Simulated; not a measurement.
# AlN (F-43m): the host for defect calculations, part 2 of 2

Before any defect goes in: AlN (F-43m) at rest, and how it screens a charge.

Plane-wave PAW DFT, r2SCAN; relaxation of the host's cell and atoms (the session's first sound run).

So far, mean electronic dielectric tensor: step 3 (dielectric tensors of the host) 4.64.

The structure was built from a prototype and need not be the compound's stable phase.

## (5) Self-consistent run

This step: plane-wave PAW DFT, r2SCAN; single point of the defect-free supercell, a test of its k-points.

System of this step: AlN (F-43m). The cell holds 54 atoms: 27 Al and 27 N. Cell: a = 9.270 Å, b = 9.270 Å, c = 9.270 Å, α = 60.0°, β = 60.0°, γ = 60.0°.

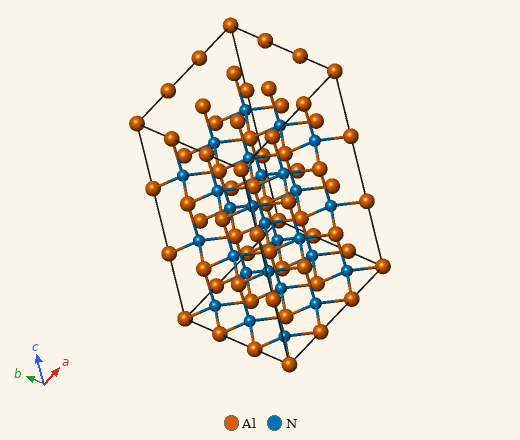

The cell of this step (aluminium orange, nitrogen blue). Bonds to atoms that aren't drawn are left out. Some periodic images of atoms are drawn too.

Contents of pristine.sampling/input.yaml:

```yaml
crystal:
  lattice:
    - [0.0, 6.5546377405, 6.5546377405]
    - [6.5546377405, 0.0, 6.5546377405]
    - [6.5546377405, 6.5546377405, 0.0]
  atoms:
    - { symbol: Al, position: [0.0, 0.0, 0.0] }
    - { symbol: "N", position: [0.0833333333, 0.0833333333, 0.0833333333] }
    - { symbol: Al, position: [0.0, 0.0, 0.3333333333] }
    - { symbol: "N", position: [0.0833333333, 0.0833333333, 0.4166666667] }
    - { symbol: Al, position: [0.0, 0.0, 0.6666666667] }
    - { symbol: "N", position: [0.0833333333, 0.0833333333, 0.75] }
    - { symbol: Al, position: [0.0, 0.3333333333, 0.0] }
    - { symbol: "N", position: [0.0833333333, 0.4166666667, 0.0833333333] }
    - { symbol: Al, position: [0.0, 0.3333333333, 0.3333333333] }
    - { symbol: "N", position: [0.0833333333, 0.4166666667, 0.4166666667] }
    - { symbol: Al, position: [0.0, 0.3333333333, 0.6666666667] }
    - { symbol: "N", position: [0.0833333333, 0.4166666667, 0.75] }
    - { symbol: Al, position: [0.0, 0.6666666667, 0.0] }
    - { symbol: "N", position: [0.0833333333, 0.75, 0.0833333333] }
    - { symbol: Al, position: [0.0, 0.6666666667, 0.3333333333] }
    - { symbol: "N", position: [0.0833333333, 0.75, 0.4166666667] }
    - { symbol: Al, position: [0.0, 0.6666666667, 0.6666666667] }
    - { symbol: "N", position: [0.0833333333, 0.75, 0.75] }
    - { symbol: Al, position: [0.3333333333, 0.0, 0.0] }
    - { symbol: "N", position: [0.4166666667, 0.0833333333, 0.0833333333] }
    - { symbol: Al, position: [0.3333333333, 0.0, 0.3333333333] }
    - { symbol: "N", position: [0.4166666667, 0.0833333333, 0.4166666667] }
    - { symbol: Al, position: [0.3333333333, 0.0, 0.6666666667] }
    - { symbol: "N", position: [0.4166666667, 0.0833333333, 0.75] }
    - { symbol: Al, position: [0.3333333333, 0.3333333333, 0.0] }
    - { symbol: "N", position: [0.4166666667, 0.4166666667, 0.0833333333] }
    - { symbol: Al, position: [0.3333333333, 0.3333333333, 0.3333333333] }
    - { symbol: "N", position: [0.4166666667, 0.4166666667, 0.4166666667] }
    - { symbol: Al, position: [0.3333333333, 0.3333333333, 0.6666666667] }
    - { symbol: "N", position: [0.4166666667, 0.4166666667, 0.75] }
    - { symbol: Al, position: [0.3333333333, 0.6666666667, 0.0] }
    - { symbol: "N", position: [0.4166666667, 0.75, 0.0833333333] }
    - { symbol: Al, position: [0.3333333333, 0.6666666667, 0.3333333333] }
    - { symbol: "N", position: [0.4166666667, 0.75, 0.4166666667] }
    - { symbol: Al, position: [0.3333333333, 0.6666666667, 0.6666666667] }
    - { symbol: "N", position: [0.4166666667, 0.75, 0.75] }
    - { symbol: Al, position: [0.6666666667, 0.0, 0.0] }
    - { symbol: "N", position: [0.75, 0.0833333333, 0.0833333333] }
    - { symbol: Al, position: [0.6666666667, 0.0, 0.3333333333] }
    - { symbol: "N", position: [0.75, 0.0833333333, 0.4166666667] }
    - { symbol: Al, position: [0.6666666667, 0.0, 0.6666666667] }
    - { symbol: "N", position: [0.75, 0.0833333333, 0.75] }
    - { symbol: Al, position: [0.6666666667, 0.3333333333, 0.0] }
    - { symbol: "N", position: [0.75, 0.4166666667, 0.0833333333] }
    - { symbol: Al, position: [0.6666666667, 0.3333333333, 0.3333333333] }
    - { symbol: "N", position: [0.75, 0.4166666667, 0.4166666667] }
    - { symbol: Al, position: [0.6666666667, 0.3333333333, 0.6666666667] }
    - { symbol: "N", position: [0.75, 0.4166666667, 0.75] }
    - { symbol: Al, position: [0.6666666667, 0.6666666667, 0.0] }
    - { symbol: "N", position: [0.75, 0.75, 0.0833333333] }
    - { symbol: Al, position: [0.6666666667, 0.6666666667, 0.3333333333] }
    - { symbol: "N", position: [0.75, 0.75, 0.4166666667] }
    - { symbol: Al, position: [0.6666666667, 0.6666666667, 0.6666666667] }
    - { symbol: "N", position: [0.75, 0.75, 0.75] }
basis:
  ecutwfc: 500
  xc_grid: 2
hamiltonian:
  xc: r2scan
kpoints:
  mp_grid: { grid: [1, 1, 1], shift: [0.25, 0.25, 0.25] }
scf:
  occupations: { method: fermi_dirac, width: 0.01 }
  max_iter: 80
```

Command:

```bash
> dft run input.yaml --threads 4 --pin off --max-ram 7536MiB --backend cpu --events-out ev --progress --plain --runs-dir out
```

Numbers of over 12 decimals in the logs are rounded to 6 here.

The program printed:

```text
[...]
Crystal: 54 atoms, lattice volume = 563.217 Å³
Basis set: ecut = 500 eV, 14331 PW (Γ), exchange–correlation on 144×144×144 points (8 copies of the dense FFT grid, shifted against one another)
Bands: 162, of which v1, the nominal top of the filled ones, is band 108 counted from 1 (107 counted from 0)
Symmetry: 162 space group operations
k-points: 1
[...]
SCF iter   1: F=—  HF=-25063.466429 eV  |F-HF|=—  |Δ(HF+E_count)|=         —  Δρ=9.66e-3  dr2=6.10e-1  dr2_τ=4.54e0  ethr=1.77e-3  ⟨swp⟩=6.0  Hψ=720  notcnv=0  defer=19
[...]
SCF iter   3: F=—  HF=-25065.398260 eV  |F-HF|=—  |Δ(HF+E_count)|=   1.62e-2  Δρ=1.23e-3  dr2=4.73e-3  dr2_τ=8.16e-4  ethr=6.78e-5  ⟨swp⟩=3.0  Hψ=223  notcnv=0  defer=13
automatic band count: iteration 3 solves 125 bands in place of 162: the levels show a gap, and the empty bands left out lie too high to hold charge; the band table lists the bands solved (type scf.n_extra_bands for more)
SCF iter   4: F=—  HF=-25065.398521 eV  |F-HF|=—  |Δ(HF+E_count)|=   2.62e-4  Δρ=2.29e-4  dr2=3.06e-4  dr2_τ=9.12e-6  ethr=2.19e-6  ⟨swp⟩=2.0  Hψ=116  notcnv=0  defer=13
[...]
SCF iter   6: F=-25065.398294 eV  HF=-25065.398294 eV  |F-HF|=1.21e-7  |Δ(HF+E_count)|=   1.20e-6  Δρ=9.16e-6  dr2=3.11e-7  dr2_τ=1.65e-8  ethr=2.61e-10  ⟨swp⟩=2.0  Hψ=349  notcnv=0
SCF 1 converged in 6 iterations: F = -25065.398294 eV  dr2 = 3.11e-7
[...]
SCF converged after 6 iterations
Free energy (F): -25065.398294 eV
[...]
Internal energy: -25065.398294 eV  (E = F + TS)
E sigma→0 (E₀):  -25065.398294 eV
Fermi energy:    9.259680 eV
[...]
```

Run time: 6 s. Hardware: 4 threads of Arm Neoverse V1, shared host; peak memory 1.1 GiB.

Numbers from this step:

| Property | Result |
| --- | --- |
| energy over dense mesh | 0.04455 eV/atom |

## (6) What came out

```json
{
 "primitive cell vectors, lengths": "3.090, 3.090, 3.090 Å",
 "electronic dielectric constant": "4.64",
 "static dielectric constant": "8.52",
 "gap on the k-mesh of the response run (PBEsol)": "3.38 eV",
 "energy an atom at one point at (¼, ¼, ¼) less that on the dense mesh": "0.045 eV"
}
```

In words: The k-mesh can miss the band edges, so this gap is an upper bound at this level. All at zero temperature.

[Logs are printed without paths, hosts, clocks, repeated set-up lines and the standing remarks that a program may print on its own settings, such as how far it seeks lower states.]

[Hosts, paths, dates, database ids (printed as entryN), source tags and the programs' standing remarks are cut or masked in the printed files.]

[Runs of the host that timed out are not shown.]

[For some hosts the program warned that the k-mesh of the response run may be too coarse for force constants and the static dielectric constant; such warnings are not always shown.]
